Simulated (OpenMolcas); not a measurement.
## Multiconfigurational calculation for Ni³⁺

System: Ni³⁺, among 2 point charges of −3 e at 1.62 Å, linear (D∞h), whose field is part of the energies.
Method: state-averaged CASSCF, active space 7 electrons in the shell 3d, basis ANO-RCC-VDZP, DKH2 scalar Hamiltonian, spin-orbit coupling by RASSI with atomic mean-field integrals (OpenMolcas).

**Input file**
```
&GATEWAY
Coord
1

Ni 0.0 0.0 0.0
Basis=ANO-RCC-VDZP
Group=XYZ
NoMove
AngMom=0.0 0.0 0.0
AMFI
XField
1 Angstrom 0
0.000000 0.000000 1.620000 -3.000000
&SEWARD
&RASSCF
FileOrb=start.orb
Symmetry=1
Spin=4
nActEl=7 0 0
Inactive=3 6
Ras2=5 0
CIRoot=10 10 1
SDav=10
CIMx=300
Iter=120 100
PrWF=0.3
OrbListing=Nothing
MaxOrb=0
>>> COPY $Project.JobIph JOB001
&RASSCF
FileOrb=start.orb
Symmetry=1
Spin=2
nActEl=7 0 0
Inactive=3 6
Ras2=5 0
CIRoot=40 40 1
SDav=40
CIMx=300
Iter=120 100
PrWF=0.3
OrbListing=Nothing
MaxOrb=0
>>> COPY $Project.JobIph JOB002
&RASSI
NrOfJobIphs=2 10 40
1 2 3 4 5 6 7 8 9 10
1 2 3 4 5 6 7 8 9 10 11 12 13 14 15 16 17 18 19 20 21 22 23 24 25 26 27
28 29 30 31 32 33 34 35 36 37 38 39 40
IphNames
JOB001
JOB002
EJob
SpinOrbit
DIPRint=1.0
SOCoupling=1000.0
Subsets=2
Property=9
'ANGMOM' 1 'ANGMOM' 2 'ANGMOM' 3 'MLTPL  1' 1 'MLTPL  1' 2 'MLTPL  1' 3
'AMFI' 1 'AMFI' 2 'AMFI' 3
SOProperty=3
'ANGMOM' 1 'ANGMOM' 2 'ANGMOM' 3
```

The file start.orb holds starting orbitals from an earlier step. A driver script formed the levels outside the program, from RASSI's spin-orbit matrix and the active-space energies, averaged over the components of each term or state.

Run as:
```bash
OMP_NUM_THREADS=1 MOLCAS_MEM=1689 MOLCAS_PROJECT=a pymolcas a.inp > a.log  # once for each step of the input, in one work folder
```

**The program's output (extracts)**
```
--- SEWARD ---
Basis set label: NI.ANO-RCC...5S4P2D1F.

      Electronic valence basis set:
      ------------------
      Associated Effective Charge  28.000000 au
      Associated Actual Charge     28.000000 au
      Nuclear Model: Point charge

      Shell  nPrim  nBasis  Cartesian Spherical Contaminant
         s      21       5        X
         p      15       4        X
         d      10       2                 X
         f       6       1                 X
                  Relativistic Douglas-Kroll-Hess integrals:
                    - DKH order of Hamiltonian: 2
                    - DKH order of Properties : 0
                  Atomic mean-field integrals
--- RASSCF ---
Wave function specifications:
      -----------------------------

      Number of closed shell electrons          18
      Number of electrons in active shells       7
      Max number of holes in RAS1 space          0
      Max nr of electrons in RAS3 space          0
      Number of inactive orbitals                9
      Number of active orbitals                  5
      Number of secondary orbitals              20
      Spin quantum number                      1.5
      State symmetry                             1
Orbital specifications:
      -----------------------

      Symmetry species                           1   2
                                                ag  au
      Frozen orbitals                            0   0
      Inactive orbitals                          3   6
      Active orbitals                            5   0
      RAS1 orbitals                              0   0
      RAS2 orbitals                              5   0
      RAS3 orbitals                              0   0
      Secondary orbitals                         7  13
      Deleted orbitals                           0   0
      Number of basis functions                 15  19
      Number of CSFs                            10
      Number of root(s) required                10
      Iter CI   SX   CI       RASSCF       Energy    max ROT     max BLB   max BLB  Level Ln srch  Step   QN
          iter iter root      energy       change     param      element    value   shift minimum  type update
 Nr of preliminary CI iterations:   1
      Total energies have been shifted. Add                -1000.00 au
        1   1    8    0  -522.42772584    0.00E+00  -1.82E-01*   6  13 1  8.04E-01*  0.00   0.00    SX    NO
        2   1    8    0  -522.76607629   -3.38E-01*  1.10E-01*   5  11 2  4.26E-01*  0.14   0.00    SX    NO
        3   1    7    0  -522.81997692   -5.39E-02* -6.42E-02    6  12 2 -2.39E-01*  0.00   0.00    SX    NO
        4   1    8    0  -522.83695091   -1.70E-02*  5.90E-02    5  11 2  1.85E-01*  0.03   0.00    SX    NO
        5   1    7    0  -522.84395369   -7.00E-03*  2.41E-02    6  12 2 -1.55E-01*  0.00   0.54    LS   YES
        6   1    7    0  -522.86207831   -1.81E-02* -3.20E-03    6  12 2 -1.56E-02*  0.00   1.12    QN   YES
        7   1    6    0  -522.86230469   -2.26E-04* -1.60E-03    6   9 1  1.39E-03*  0.00   0.97    QN   YES
        8   1    6    0  -522.86230832   -3.63E-06*  3.90E-04    6  13 1 -4.38E-04*  0.00   1.22    QN   YES
        9   1    5    0  -522.86230861   -2.88E-07* -3.22E-05    5  11 2 -5.47E-05   0.00   0.97    QN   YES
       10   1    4    0  -522.86230861   -2.16E-09   2.20E-06    4  10 2 -3.02E-06   0.00   0.98    QN   YES
      Convergence after 10 iterations
       11   1    4    0  -522.86230861   -1.71E-11   2.20E-06    5  11 2 -4.97E-07   0.00   0.98    QN   YES
      Natural orbitals and occupation numbers for root  1
      sym 1:   1.914749   1.000000   1.085251   1.085251   1.914749
      Natural orbitals and occupation numbers for root  2
      sym 1:   1.500000   1.000000   1.500000   1.500000   1.500000
      Natural orbitals and occupation numbers for root  3
      sym 1:   1.500000   1.000000   1.500000   1.500000   1.500000
::    RASSCF root number  1 Total energy:  -1522.94019271
::    RASSCF root number  2 Total energy:  -1522.91940300
::    RASSCF root number  3 Total energy:  -1522.91940300
::    RASSCF root number  4 Total energy:  -1522.89613852
::    RASSCF root number  5 Total energy:  -1522.89613852
::    RASSCF root number  6 Total energy:  -1522.88937169
::    RASSCF root number  7 Total energy:  -1522.88937169
::    RASSCF root number  8 Total energy:  -1522.80433247
::    RASSCF root number  9 Total energy:  -1522.73436726
::    RASSCF root number 10 Total energy:  -1522.73436726
--- RASSCF ---
Wave function specifications:
      -----------------------------

      Number of closed shell electrons          18
      Number of electrons in active shells       7
      Max number of holes in RAS1 space          0
      Max nr of electrons in RAS3 space          0
      Number of inactive orbitals                9
      Number of active orbitals                  5
      Number of secondary orbitals              20
      Spin quantum number                      0.5
      State symmetry                             1
Orbital specifications:
      -----------------------

      Symmetry species                           1   2
                                                ag  au
      Frozen orbitals                            0   0
      Inactive orbitals                          3   6
      Active orbitals                            5   0
      RAS1 orbitals                              0   0
      RAS2 orbitals                              5   0
      RAS3 orbitals                              0   0
      Secondary orbitals                         7  13
      Deleted orbitals                           0   0
      Number of basis functions                 15  19
      Number of CSFs                            40
      Number of root(s) required                40
      Iter CI   SX   CI       RASSCF       Energy    max ROT     max BLB   max BLB  Level Ln srch  Step   QN
          iter iter root      energy       change     param      element    value   shift minimum  type update
 Nr of preliminary CI iterations:   1
      Total energies have been shifted. Add                -1000.00 au
        1   1    8    0  -522.72506189    0.00E+00   7.26E-03    7  14 1 -1.92E-02*  0.00   0.00    SX    NO
        2   1    8    0  -522.72529118   -2.29E-04* -4.82E-03    6  12 2 -1.91E-02*  0.00   0.00    SX    NO
        3   1    8    0  -522.72534125   -5.01E-05* -4.25E-03    6  12 2  1.40E-02*  0.00   0.00    SX    NO
        4   1    8    0  -522.72537472   -3.35E-05* -3.82E-03    6  12 2 -1.30E-02*  0.00   0.00    SX    NO
        5   1    8    0  -522.72540243   -2.77E-05* -1.78E-03    6  12 2  1.15E-02*  0.00   0.53    LS   YES
        6   1    6    0  -522.72550539   -1.03E-04* -3.98E-05    5  13 1  9.56E-05   0.00   1.01    QN   YES
        7   1    5    0  -522.72550541   -1.42E-08* -1.47E-05    5  13 1  1.16E-05   0.00   1.13    QN   YES
        8   1    4    0  -522.72550541   -6.57E-10  -2.26E-06    6  12 2 -3.93E-06   0.00   1.17    QN   YES
      Convergence after  8 iterations
        9   1    4    0  -522.72550541   -2.84E-11  -2.26E-06    7  14 1  3.89E-07   0.00   1.17    QN   YES
      Natural orbitals and occupation numbers for root  1
      sym 1:   1.122222   0.320202   1.913955   1.785444   1.858177
      Natural orbitals and occupation numbers for root  2
      sym 1:   1.785444   0.320202   1.913955   1.122222   1.858177
      Natural orbitals and occupation numbers for root  3
      sym 1:   1.043780   1.032503   1.945607   1.032503   1.945607
::    RASSCF root number  1 Total energy:  -1522.84957917
::    RASSCF root number  2 Total energy:  -1522.84957917
::    RASSCF root number  3 Total energy:  -1522.84782881
::    RASSCF root number  4 Total energy:  -1522.83536401
::    RASSCF root number  5 Total energy:  -1522.83536401
::    RASSCF root number  6 Total energy:  -1522.82513267
::    RASSCF root number  7 Total energy:  -1522.82513267
::    RASSCF root number  8 Total energy:  -1522.82510133
::    RASSCF root number  9 Total energy:  -1522.82510133
::    RASSCF root number 10 Total energy:  -1522.82465771
::    RASSCF root number 11 Total energy:  -1522.81208941
::    RASSCF root number 12 Total energy:  -1522.81208941
::    RASSCF root number 13 Total energy:  -1522.80314142
::    RASSCF root number 14 Total energy:  -1522.80314142
::    RASSCF root number 15 Total energy:  -1522.78310783
::    RASSCF root number 16 Total energy:  -1522.78310783
::    RASSCF root number 17 Total energy:  -1522.77350386
::    RASSCF root number 18 Total energy:  -1522.77350386
::    RASSCF root number 19 Total energy:  -1522.77056425
::    RASSCF root number 20 Total energy:  -1522.77056425
::    RASSCF root number 21 Total energy:  -1522.75054098
::    RASSCF root number 22 Total energy:  -1522.74743991
::    RASSCF root number 23 Total energy:  -1522.74743991
::    RASSCF root number 24 Total energy:  -1522.72974065
::    RASSCF root number 25 Total energy:  -1522.72075785
::    RASSCF root number 26 Total energy:  -1522.72075785
::    RASSCF root number 27 Total energy:  -1522.68127422
::    RASSCF root number 28 Total energy:  -1522.68127422
::    RASSCF root number 29 Total energy:  -1522.65879605
::    RASSCF root number 30 Total energy:  -1522.65879605
--- RASSI ---
SPIN-FREE ENERGIES:
  (Shifted by EMIN (a.u.) =      -1522.9401927074)

 SF State       Relative EMIN(au)   Rel lowest level(eV)    D:o, cm**(-1)      L_eff

     1             0.0000000000        0.0000000000              0.0000         2.1
     2             0.0207897120        0.5657168838           4562.8144         3.0
     3             0.0207897120        0.5657168838           4562.8144         3.0
     4             0.0440541836        1.1987754068           9668.7757         2.8
     5             0.0440541836        1.1987754068           9668.7757         2.8
     6             0.0508210140        1.3829102413          11153.9233         3.0
     7             0.0508210140        1.3829102413          11153.9233         3.0
    11             0.0906135341        2.4657198766          19887.3720         4.2
    12             0.0906135341        2.4657198766          19887.3720         4.2
    13             0.0923639004        2.5133497702          20271.5330         4.6
    14             0.1048286935        2.8525340687          23007.2389         3.2
    15             0.1048286935        2.8525340687          23007.2389         3.2
    16             0.1150600412        3.1309432215          25252.7601         4.6
    17             0.1150600412        3.1309432215          25252.7601         4.6
    18             0.1150913794        3.1317959789          25259.6381         3.6
    19             0.1150913794        3.1317959789          25259.6381         3.6
    20             0.1155349928        3.1438673137          25357.0000         3.8
    21             0.1281032941        3.4858682157          28115.4233         4.1
    22             0.1281032941        3.4858682157          28115.4233         4.1
     8             0.1358602422        3.6969455249          29817.8766         2.2
    23             0.1370512834        3.7293554085          30079.2799         2.5
    24             0.1370512834        3.7293554085          30079.2799         2.5
    25             0.1570848776        4.2744972767          34476.1456         4.1
    26             0.1570848776        4.2744972767          34476.1456         4.1
    27             0.1666888523        4.5358347422          36583.9744         4.7
    28             0.1666888523        4.5358347422          36583.9744         4.7
    29             0.1696284615        4.6158255853          37229.1441         3.4
    30             0.1696284615        4.6158255853          37229.1441         3.4
    31             0.1896517282        5.1606864278          41623.7431         1.5
    32             0.1927527944        5.2450707372          42304.3485         2.8
    33             0.1927527944        5.2450707372          42304.3485         2.8
    10             0.2058254516        5.6007958618          45173.4651         1.4
     9             0.2058254516        5.6007958618          45173.4651         1.4
    34             0.2104520557        5.7266921738          46188.8873         2.0
    35             0.2194348613        5.9711267655          48160.3853         4.8
    36             0.2194348613        5.9711267655          48160.3853         4.8
    37             0.2589184913        7.0455310737          56826.0404         5.0
    38             0.2589184913        7.0455310737          56826.0404         5.0
    39             0.2813966543        7.6571930475          61759.4270         3.0
    40             0.2813966543        7.6571930475          61759.4270         3.0
Eigenvalues of complex Hamiltonian:
   -----------------------------------
  (Shifted by EMIN (a.u.) =      -1522.9401927074)

 SO State       Relative EMIN(au)   Rel lowest level(eV)    D:o, cm**(-1)     J-value

     1            -0.0005532731        0.0000000000              0.0000         2.9
     2            -0.0005532731        0.0000000000              0.0000         2.9
     3            -0.0005050681        0.0013117256             10.5798         2.5
     4            -0.0005050681        0.0013117256             10.5798         2.5
     5             0.0154148442        0.4345146100           3504.5967         1.7
     6             0.0154148442        0.4345146100           3504.5967         1.7
     7             0.0186970063        0.5238267902           4224.9480         2.2
     8             0.0186970063        0.5238267902           4224.9480         2.2
     9             0.0219852017        0.6133031454           4946.6235         2.3
    10             0.0219852017        0.6133031454           4946.6235         2.3
    11             0.0252855635        0.7031105633           5670.9691         1.9
    12             0.0252855635        0.7031105633           5670.9691         1.9
    13             0.0411298956        1.1342568054           9148.3981         3.3
    14             0.0411298956        1.1342568054           9148.3981         3.3
    15             0.0421350947        1.1616096659           9369.0138         3.5
    16             0.0421350947        1.1616096659           9369.0138         3.5
    17             0.0435730844        1.2007393577           9684.6160         3.4
    18             0.0435730844        1.2007393577           9684.6160         3.4
    19             0.0454599965        1.2520848538          10098.7454         2.8
    20             0.0454599965        1.2520848538          10098.7454         2.8
    21             0.0474637373        1.3066094190          10538.5157         2.5
    22             0.0474637373        1.3066094190          10538.5157         2.5
    23             0.0508393471        1.3984644398          11279.3764         2.2
    24             0.0508393471        1.3984644398          11279.3764         2.2
    25             0.0531181964        1.4604750894          11779.5260         2.2
    26             0.0531181964        1.4604750894          11779.5260         2.2
    27             0.0546538093        1.5022612449          12116.5541         2.2
    28             0.0546538093        1.5022612449          12116.5541         2.2
    29             0.0878833959        2.4064843587          19409.6053         4.0
    30             0.0878833959        2.4064843587          19409.6053         4.0
    31             0.0898264555        2.4593577063          19836.0576         4.8
    32             0.0898264555        2.4593577063          19836.0576         4.8
    33             0.0939060968        2.5703703993          20731.4354         3.9
    34             0.0939060968        2.5703703993          20731.4354         3.9
    35             0.1035494672        2.8327798778          22847.9106         2.7
    36             0.1035494672        2.8327798778          22847.9106         2.7
    37             0.1057245678        2.8919673791          23325.2900         3.3
    38             0.1057245678        2.8919673791          23325.2900         3.3
    39             0.1119453760        3.0612441937          24690.5995         3.9
    40             0.1119453760        3.0612441937          24690.5995         3.9
    41             0.1127663997        3.0835853858          24870.7934         4.2
Weights of the five most important spin-orbit-free states for each spin-orbit state.

 SO State  Total energy (au)           Spin-free states, spin, and weights
 -------------------------------------------------------------------------------------------------------
    1        -0.000553       1 1.5  0.9903    5 1.5  0.0039    4 1.5  0.0039   20 0.5  0.0006   18 0.5  0.0003
    2        -0.000553       1 1.5  0.9903    5 1.5  0.0039    4 1.5  0.0039   20 0.5  0.0006   18 0.5  0.0003
    3        -0.000505       1 1.5  0.9933    4 1.5  0.0017    5 1.5  0.0017   18 0.5  0.0007   19 0.5  0.0007
    4        -0.000505       1 1.5  0.9933    4 1.5  0.0017    5 1.5  0.0017   19 0.5  0.0007   18 0.5  0.0007
    5         0.015415       3 1.5  0.4993    2 1.5  0.4993   25 0.5  0.0007   26 0.5  0.0007   35 0.5  0.0001
    6         0.015415       3 1.5  0.4993    2 1.5  0.4993   25 0.5  0.0007   26 0.5  0.0007   35 0.5  0.0001
    7         0.018697       3 1.5  0.4952    2 1.5  0.4952    6 1.5  0.0042    7 1.5  0.0042   21 0.5  0.0003
    8         0.018697       3 1.5  0.4952    2 1.5  0.4952    6 1.5  0.0042    7 1.5  0.0042   21 0.5  0.0003
    9         0.021985       2 1.5  0.4928    3 1.5  0.4928    6 1.5  0.0059    7 1.5  0.0059   14 0.5  0.0007
   10         0.021985       2 1.5  0.4928    3 1.5  0.4928    6 1.5  0.0059    7 1.5  0.0059   14 0.5  0.0007
   11         0.025286       2 1.5  0.4928    3 1.5  0.4928    6 1.5  0.0046    7 1.5  0.0046   14 0.5  0.0020
   12         0.025286       2 1.5  0.4928    3 1.5  0.4928    6 1.5  0.0046    7 1.5  0.0046   14 0.5  0.0020
```

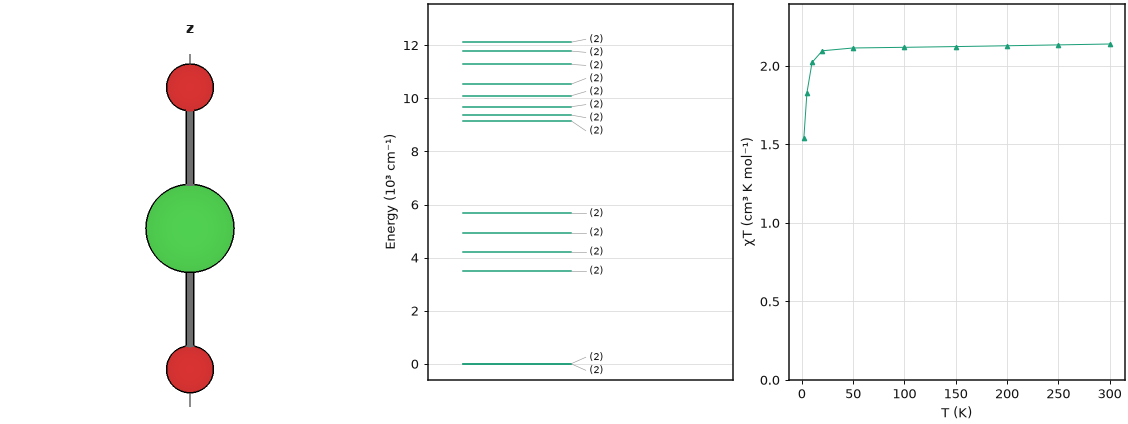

*Ni³⁺ (3d⁷) among 2 point charges of −3 e at 1.62 Å, arranged as: linear (D∞h), with its levels and susceptibility. Labels give the representation in O, Td, D4 or D3 as the site allows (double group for half-integer spin) where it could be assigned and, in brackets, the degeneracy; spin-free states, where drawn, share the zero of the spin-orbit levels. Powder susceptibility by Van Vleck's formula.*

The ground level is a Kramers doublet, 100 % from states of spin multiplicity 4. Its principal g values are 2.00, 4.35 and 4.35, easy-plane. The next level lies at 11 cm⁻¹. χT is 1.54 cm³ K mol⁻¹ at 2 K and 2.14 at 300 K, an effective moment of 4.14 μB.

**Key numbers**

- outcome: converged
- energy of the lowest spin-free term: −1522.94019 hartree
- energy of the lowest spin-orbit level: −1522.94075 hartree
- largest spread among components of a term: 0.0 cm⁻¹
- hardware: 1 thread of Intel Xeon (Sapphire Rapids), 288 GiB of memory available, shared host
- wall time: 13 s

**Remarks**

Without dynamic correlation the splittings between terms come out too large, often by 20 to 50 %. Caveats: point charges lack covalency, field too small at true ligand charges; small active space favours high spin, ground spin may be wrong.
